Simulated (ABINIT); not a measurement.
# CaF2 (Fluorite): one start, several treatments of the self-energy, part 3 of 3

Wanted: the gap of CaF2 (Fluorite) under several approximations, with cost.

ABINIT 10.8.3; PBE and many-body steps on it, plane waves. Known limits of the many-body steps: not at the basis limit.

So far. Step 10 (One-shot Hartree-Fock): Against G0W0 in ABINIT (6×6×6 mesh, 133 bands, screening to 190.5 eV, Godby-Needs plasmon pole), the gap moves by +8.781 eV. Step 12 (G0W0, contour deformation): Against G0W0 in ABINIT (6×6×6 mesh, 133 bands, screening to 190.5 eV, Godby-Needs plasmon pole), the gap moves by −0.018 eV.

## (13) Screening, 6×6×6 mesh, 133 bands, screening to 190.5 eV

This step: RPA screening on PBE, plane waves, norm-conserving pseudopotentials.

The input, run.abi:

```
acell 3*1.0 Angstrom
rprim 
  -0.000000000000 2.731000000000 2.731000000000
  2.731000000000 0.000000000000 2.731000000000
  2.731000000000 2.731000000000 -0.000000000000
ntypat 2
znucl 20 9
natom 3
typat 1 2 2
xred 
  0.000000000000 0.000000000000 0.000000000000
  0.250000000000 0.250000000000 0.250000000000
  0.750000000000 0.750000000000 0.750000000000
pp_dirpath "pseudos"
pseudos "Ca.upf, F.upf"
ecut 36
ngkpt 6 6 6
nshiftk 1
shiftk 0 0 0
kptopt 1
chksymbreak 0
istwfk *1
occopt 1
irdwfk 1
optdriver 3
nband 133
ecuteps 7
inclvkb 2
awtr 1
symchi 1
gwcalctyp 1
nfreqre 0
nfreqim 16
indata_prefix "in"
outdata_prefix "out"
tmpdata_prefix "tmp"
```

On the command line:

```
> OMP_NUM_THREADS=1 mpirun -n 8 abinit run.abi > log
```

The log of the run:

```text
.Version 10.8.3 of ABINIT. v10.8.2 released Aug 2026.

 Symmetries : space group Fm -3 m (#225); Bravais cF (face-center cubic)
[... echo of the input left out ...]
== DATASET  1 ==================================================================
-   mpi_nproc: 8, omp_nthreads: 1 (-1 if OMP is not activated)

--- !DatasetInfo
iteration_state: {dtset: 1, }
dimensions: {natom: 3, nkpt: 16, mband: 133, nsppol: 1, nspinor: 1, nspden: 1, mpw: 2874, }
cutoff_energies: {ecut:  36.0, pawecutdg:  -1.0, }
[...]
No. of calculated frequencies >  15, stop printing
 For q-point:  0.000010 0.000020 0.000030
  dielectric constant =   2.1793
  dielectric constant without local fields =   2.3639

  Average fulfillment of the sum rule on Im[epsilon] for q-point    1 :     68.27  [%]
[... wings left out ...]
  q-point number  2        q = ( 0.166667, 0.000000, 0.000000) [r.l.u.]
--------------------------------------------------------------------------------
[... chi0 elements left out ...]
  [... further frequencies ...]

 No. of calculated frequencies >  15, stop printing
  Average fulfillment of the sum rule on Im[epsilon] for q-point    2 :     79.61  [%]

 [... 14 further q-points ...]
```

It took 17 min on 8 MPI ranks of Intel Xeon Platinum 8259CL at 2.50GHz (Skylake/Cascade Lake), shared host; peak memory 2.7 GiB; 2.2 h of CPU time.

Numbers from this step:

```yaml
eps_infinity_with_local_fields_on_this_mesh_along_the_program_s_q_direction: 2.179
the_same_without_local_fields: 2.364
plasma_frequency: 28.50 eV
plane_waves_in_the_screening_matrix: 259
```

## (14) G0W0, analytic continuation

This step: G0W0 on PBE, plane waves, norm-conserving pseudopotentials.

Changes to run.abi since step 13:

```diff
@@ -24,11 +24,18 @@
 irdwfk 1
-optdriver 3
+optdriver 4
 nband 133
+gwcalctyp 1
+ecutsigx 36
+symsigma 1
+nkptgw 2
+kptgw 
+  0.5000000000 0.5000000000 0.0000000000
+  0.0000000000 0.0000000000 0.0000000000
+bdgw 
+  10 14
+  10 15
 ecuteps 7
-inclvkb 2
-awtr 1
-symchi 1
-gwcalctyp 1
-nfreqre 0
-nfreqim 16
+irdscr 1
+nomegasi 12
+omegasimax 25 eV
 indata_prefix "in"
```

The log of the run:

```text
.Version 10.8.3 of ABINIT. v10.8.2 released Aug 2026.

 Symmetries : space group Fm -3 m (#225); Bravais cF (face-center cubic)
[... echo of the input left out ...]
== DATASET  1 ==================================================================
-   mpi_nproc: 8, omp_nthreads: 1 (-1 if OMP is not activated)

--- !DatasetInfo
iteration_state: {dtset: 1, }
dimensions: {natom: 3, nkpt: 16, mband: 133, nsppol: 1, nspinor: 1, nspden: 1, mpw: 2874, }
cutoff_energies: {ecut:  36.0, pawecutdg:  -1.0, }
[...]
Band     E0 <VxcDFT>   SigX SigC(E0)      Z dSigC/dE  Sig(E)    E-E0       E
[...]
15   5.524 -14.763  -7.265  -3.974   0.858  -0.166 -11.791   2.972   8.495
       15   0.000   0.000   0.000  -0.008  -0.003  -0.004  -0.020  -0.020  -0.020

== END DATASET(S) ==============================================================
================================================================================

 -outvars: echo values of variables after computation  --------
           etotal      0.0000000000E+00
            nband         133
             nkpt          16
          spgroup         225
 [... the other variables as echoed above ...]

 Calculation completed.
```

The job ended after 31 s (8 MPI ranks; peak memory 2.6 GiB; 4.1 min of CPU time).

This step gave:

```
G0W0 gap on the points computed              : 10.27 eV
starting gap on the mesh                     : 7.332 eV
k of the valence top                         : 0.5, 0.5, 0
k of the conduction bottom                   : 0, 0, 0
least direct G0W0 gap on the computed points : 10.58 eV
```

Against G0W0 in ABINIT (6×6×6 mesh, 133 bands, screening to 190.5 eV, Godby-Needs plasmon pole), the gap moves by −0.035 eV.

## (15) The runs together

Times are wall times on 8 MPI ranks of Intel Xeon Platinum 8259CL at 2.50GHz (Skylake/Cascade Lake), shared host, good to a factor of about two. A run's time includes the screening step that it read.

| run | mesh | bands | screening cutoff (eV) | DFT gap (eV) | gap on the mesh (eV) | direct (eV) | ε∞ used | time |
| --- | --- | --- | --- | --- | --- | --- | --- | --- |
| G0W0, Godby-Needs plasmon pole | 6×6×6 | 133 | 190.5 | 7.332 | 10.302 | 10.623 | 2.18 | 4.7 min |
| G0W0, Hybertsen-Louie plasmon pole | 6×6×6 | 133 | 190.5 | 7.332 | 10.905 | 11.225 | 2.18 | 4.7 min |
| G0W0, von der Linden-Horsch plasmon pole | 6×6×6 | 133 | 190.5 | 7.332 | 10.537 | 10.882 | 2.18 | 4.5 min |
| G0W0, Engel-Farid plasmon pole | 6×6×6 | 133 | 190.5 | 7.332 | 10.391 | 10.717 | 2.18 | 4.5 min |
| one-shot SEX | 6×6×6 | 133 | 190.5 | 7.332 | 6.823 | 7.319 | 2.18 | 4.4 min |
| one-shot COHSEX | 6×6×6 | 133 | 190.5 | 7.332 | 12.402 | 12.714 | 2.18 | 4.4 min |
| one-shot Hartree-Fock | 6×6×6 | - | - | 7.332 | 19.083 | 19.360 | - | 5 s |
| G0W0, contour deformation | 6×6×6 | 133 | 190.5 | 7.332 | 10.284 | 10.596 | 2.18 | 9.6 min |
| G0W0, analytic continuation | 6×6×6 | 133 | 190.5 | 7.332 | 10.267 | 10.579 | 2.18 | 17 min |

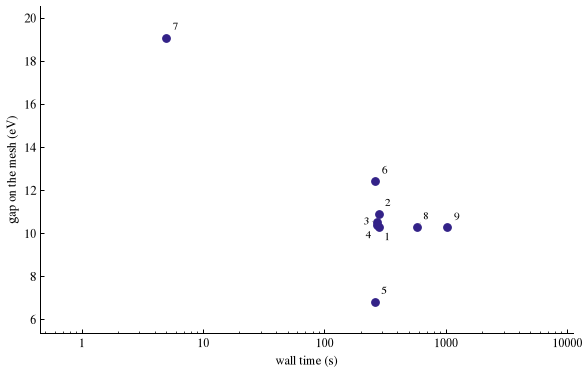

Result against wall time. Points are numbered: 1 G0W0, Godby-Needs plasmon ; 2 G0W0, Hybertsen-Louie plas; 3 G0W0, von der Linden-Horsc; 4 G0W0, Engel-Farid plasmon ; 5 one-shot SEX; 6 one-shot COHSEX; 7 one-shot Hartree-Fock; 8 G0W0, contour deformation; 9 G0W0, analytic continuatio.

## (16) What came out

```
G0W0, Godby-Needs plasmon pole           : 10.302 eV
G0W0, Hybertsen-Louie plasmon pole       : 10.905 eV
G0W0, von der Linden-Horsch plasmon pole : 10.537 eV
G0W0, Engel-Farid plasmon pole           : 10.391 eV
one-shot SEX                             : 6.823 eV
one-shot COHSEX                          : 12.402 eV
one-shot Hartree-Fock                    : 19.083 eV
G0W0, contour deformation                : 10.284 eV
G0W0, analytic continuation              : 10.267 eV
known limits                             : not at the basis limit
```

**Reading.** G0W0, Hybertsen-Louie plasmon pole: +0.603 eV against G0W0, Godby-Needs plasmon pole. G0W0, von der Linden-Horsch plasmon pole: +0.235 eV against G0W0, Godby-Needs plasmon pole. G0W0, Engel-Farid plasmon pole: +0.089 eV against G0W0, Godby-Needs plasmon pole. One-shot SEX: −3.479 eV against G0W0, Godby-Needs plasmon pole. One-shot COHSEX: +2.100 eV against G0W0, Godby-Needs plasmon pole. One-shot Hartree-Fock: +8.781 eV against G0W0, Godby-Needs plasmon pole. G0W0, contour deformation: −0.018 eV against G0W0, Godby-Needs plasmon pole. G0W0, analytic continuation: −0.035 eV against G0W0, Godby-Needs plasmon pole. Bare exchange alone opens the gap to 19.08 eV; against G0W0, correlation takes back 8.78 eV. Static COHSEX lies above G0W0: it lacks the factor Z and overstates the Coulomb hole of the filled states. Bands and cutoff are finite, so the gap is not at the basis limit. The miss can reach some tenths of an eV and take either sign; the mesh is an error of its own. In the G0W0 runs levels were corrected at 2 k points alone, so a gap called «on the mesh» is the least over those, and an edge elsewhere would be missed.

[Paths, hosts, dates, memory and timing lines, banners, echoed tables and standing remarks are left out of the program output.]

[Logs are printed without paths, hosts, clocks, repeated set-up lines and the standing remarks that a program may print on its own settings, such as how far it seeks lower states.]

[Runs of the session that timed out or met a known fault of the program may be left out.]

[Hosts, paths, dates, database ids (printed as entryN), source tags and the programs' standing remarks are cut or masked in the printed files.]

[G0W0 gaps are taken among the corrected bands and points alone; a level outside them can change the order at an edge.]

[Where the unnamed code stands beside ABINIT at settings called matched, ABINIT's density can come from a denser mesh and the files from another edition; pairs whose starting gaps differed by over 0.03 eV were left out, so agreement reads better than it is.]
